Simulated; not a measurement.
**Energy of SnO along a strain of the cell**

System: SnO (slab, 4 atoms in the cell).
Method: DFT PBE+D3(BJ), scalar-relativistic, plane waves, PAW, no spin polarisation.

The 7 runs differ only in the geometry, by a strain of the cell at fixed fractional positions. Against run 4, the strain is εxx = η and εyy = η. The structure derives from an entry of the Crystallography Open Database.

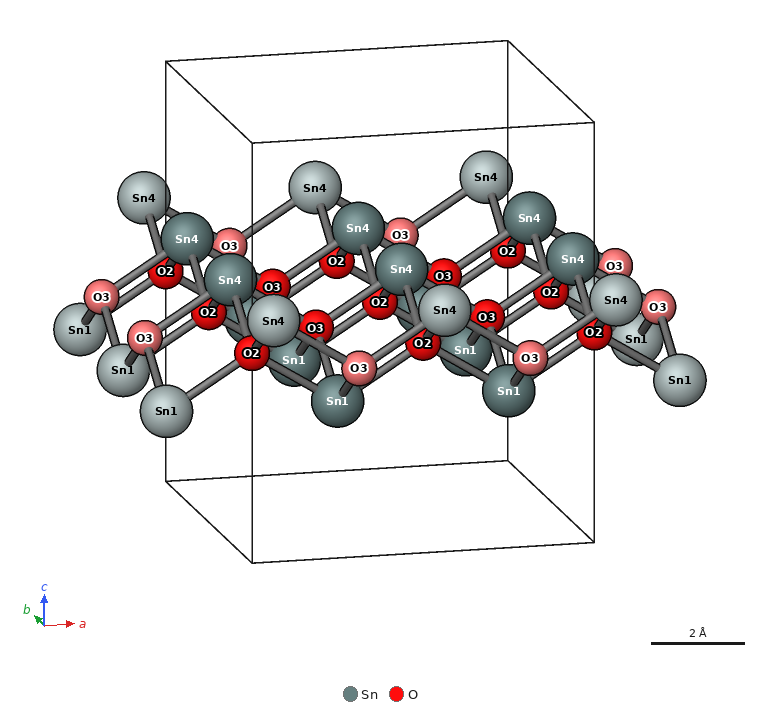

Figure 1. The structure of run 4 (ball-and-stick view of the 2 × 2 repeat of the cell, with the vacuum cut short, seen slightly off an axis; neighbours outside the cell are drawn fainter; atoms are numbered from 1 in the order of the input).

### Input of run 4
```yaml
crystal:
  lattice:
    - [3.821, 0.0, 0.0]
    - [0.0, 3.821, 0.0]
    - [0.0, 0.0, 30.6334027786]
  atoms:
    - { symbol: Sn, position: [0.5, 0.0, 0.4614146685] }
    - { symbol: O, position: [0.0, 0.0, 0.5] }
    - { symbol: O, position: [0.5, 0.5, 0.5] }
    - { symbol: Sn, position: [0.0, 0.5, 0.5385853315] }
  periodic: [true, true, false]
basis:
  ecutwfc: 420
kpoints:
  mp_grid: { grid: [6, 6, 1] }
hamiltonian:
  xc: pbe
  dispersion: d3bj
scf:
  occupations: { method: gaussian, width: 0.02 }
output:
  forces: true
  stress: true
  eigenvalues: true
```

Command:
```bash
dft run input.yaml --threads 1 --pin off --max-ram 3072MiB --backend cpu --events-out ev --progress --plain --runs-dir out
```

Run 2 differs from it as follows:
```diff
-    - [3.821, 0.0, 0.0]
-    - [0.0, 3.821, 0.0]
+    - [3.617, 0.0, 0.0]
+    - [0.0, 3.617, 0.0]
```

### Results, with one run withheld

```csv
run,strain parameter η (%),"free energy per atom, from the lowest run given (meV)",gap on the mesh (eV)
1,−8.0084,190.30,3.02
2,−5.3389,?,?
3,−2.6695,18.09,3.19
4,0.0000,0.00,3.11
5,2.6433,15.68,2.85
6,5.3127,59.01,2.61
7,7.9822,123.50,2.42
```

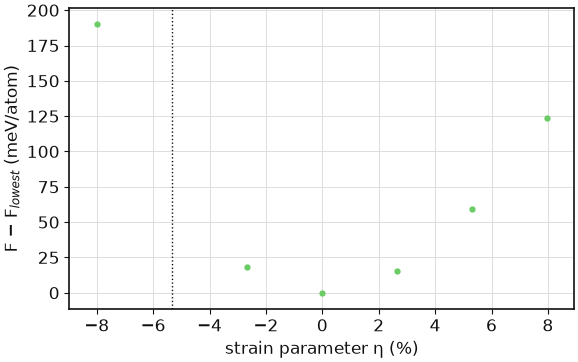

Figure 2. Free energy per atom of the runs given; the dotted line marks run 2.

Fit the runs given and predict run 2.

A cubic polynomial in the coordinate, fitted to the 6 runs given, misses them by at most 0.36 meV per atom. With x = η − 0.8767, it reads F = 1.4846 + 4.1548 x + 2.287 x² − 0.064357 x³ (meV per atom). At run 2 it gives 79.47 meV per atom, and the run itself gives 78.22. The fit has its minimum at η = 0.0007 %. So low a polynomial doesn't follow these energies more closely. The gap on the mesh lies between 2.42 eV (run 7) and 3.19 eV (run 3); run 2 has 3.17 eV. These are gaps of this functional on this mesh, which can miss the band edges; they aren't the measured gap.

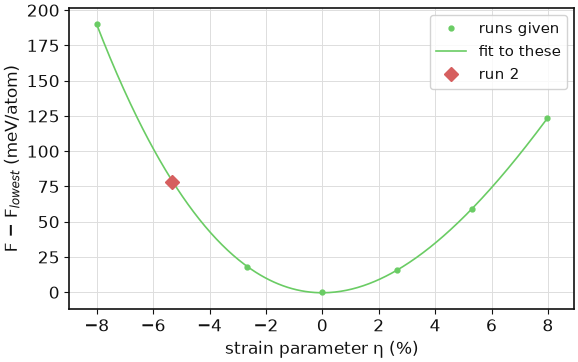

Figure 3. The fit and the withheld run.

### Output, shortened to warnings, some set-up lines, iterations and results (run 2)
```
Basis set: ecut = 420 eV, 7799 PW (Γ), exchange–correlation on 50×50×432 points (8 copies of the dense FFT grid, shifted against one another)
Symmetry: 16 space group operations
k-points: 10 of 36
Initial density: superposition of atomic densities (neutral atoms: chi_scale 0, normalization atom), corrected by the library's trained network
[...]
SCF iter   1: F=—  HF=-13183.491640 eV  |F-HF|=—  |Δ(HF+E_count)|=         —  Δρ=1.21e-3  dr2=3.37e-3  ethr=1.77e-3  ⟨swp⟩=10.4  Hψ=1600  notcnv=0
SCF iter   2: F=—  HF=-13183.496600 eV  |F-HF|=—  |Δ(HF+E_count)|=   4.96e-3  Δρ=6.30e-4  dr2=1.48e-3  ethr=8.42e-6  ⟨swp⟩=4.0  Hψ=796  notcnv=0
SCF iter   3: F=—  HF=-13183.498340 eV  |F-HF|=—  |Δ(HF+E_count)|=   1.74e-3  Δρ=5.47e-4  dr2=1.19e-3  ethr=3.71e-6  ⟨swp⟩=4.7  Hψ=627  notcnv=0
SCF iter   4: F=—  HF=-13183.498492 eV  |F-HF|=—  |Δ(HF+E_count)|=   1.53e-4  Δρ=9.79e-5  dr2=5.53e-5  ethr=2.97e-6  ⟨swp⟩=3.1  Hψ=400  notcnv=0
SCF iter   5: F=—  HF=-13183.498379 eV  |F-HF|=—  |Δ(HF+E_count)|=   1.13e-4  Δρ=2.84e-5  dr2=3.04e-6  ethr=1.38e-7  ⟨swp⟩=3.3  Hψ=565  notcnv=0
SCF iter   6: F=-13183.498380 eV  HF=-13183.498380 eV  |F-HF|=2.47e-7  |Δ(HF+E_count)|=   7.54e-7  Δρ=3.59e-6  dr2=7.43e-8  ethr=2.50e-10  ⟨swp⟩=10.4  Hψ=1883  notcnv=0
SCF iter   7: F=-13183.498380 eV  HF=-13183.498380 eV  |F-HF|=2.31e-8  |Δ(HF+E_count)|=   2.62e-7  Δρ=8.87e-7  dr2=4.19e-9  ethr=1.86e-10  ⟨swp⟩=5.6  Hψ=1146  notcnv=0
SCF 1 converged in 7 iterations: F = -13183.498380 eV  dr2 = 4.19e-9
SCF converged after 7 iterations
an eigenvalue changed by more than its tolerance at an iteration that met the thresholds in force, so the SCF went on 1 time: the last check found none over its tolerance
Free energy (F): -13183.498380 eV
Harris-Foulkes:  -13183.498380 eV  (|F-HF|=2.31e-8)
Internal energy: -13183.498380 eV  (E = F + TS)
E sigma→0 (E₀):  -13183.498380 eV
Fermi energy:    -4.126572 eV
--- Per-component energies (eV) ---
  E_band       = -760.116019
  E_kinetic    = 730.717732
  E_local      = -73282.730918  (includes V_loc(G=0)·N_el)
  E_nonlocal   = 32.892094
  E_hartree    = 36462.548279
  E_xc         = -914.169723
  E_vxc        = -382.221283  (∫ρ·V_xc dr)
  E_paw        = -8590.438207  (= ΣΔE_a)
  E_vpaw       = -783.880069  (= ΣTr[D̂ρ^β])
  E_aug_tail   = 0.004920  (compensation charges beyond the density's cutoff)
  E_ewald      = 32378.292753
  E_disp       = -0.615309  (pairwise vdW)
  E_smearing   = -0.000000  (= −TS)
  E_closure    = -0.000000  (closes the sum)
  Σ components = -13183.498380   (vs F -13183.498380, Δ=0.00e0)
--- Forces (eV/Å), atoms counted from 1 ---
  atom   1  Sn    -0.00000000     0.00000000    -1.42995616
  atom   2  O      0.00000000     0.00000000    -0.00000000
  atom   3  O      0.00000000     0.00000000     0.00000000
  atom   4  Sn    -0.00000000     0.00000000     1.42995616
  max |Σ_I F_I| component: 2.22e-16 eV/Å
--- 2D stress c σ (N/m, compression-positive) ---
        7.319496       0.000000       0.000000
        0.000000       7.319496       0.000000
        0.000000       0.000000       0.000000
  P = ½ c Tr σ = 7.3195 N/m
  ° read free of the cell's end (the report's vacuum.weakly_bound_levels)
```

Run times: 7 timed runs behind this (PBE+D3(BJ) single point; inputs of 4 atoms) needed 7.7 to 9.4 s of wall time each (median 8.4 s), on one thread of AMD EPYC 7R43 (Zen 3). The hosts were shared, so the times are rough. The program was a development build.
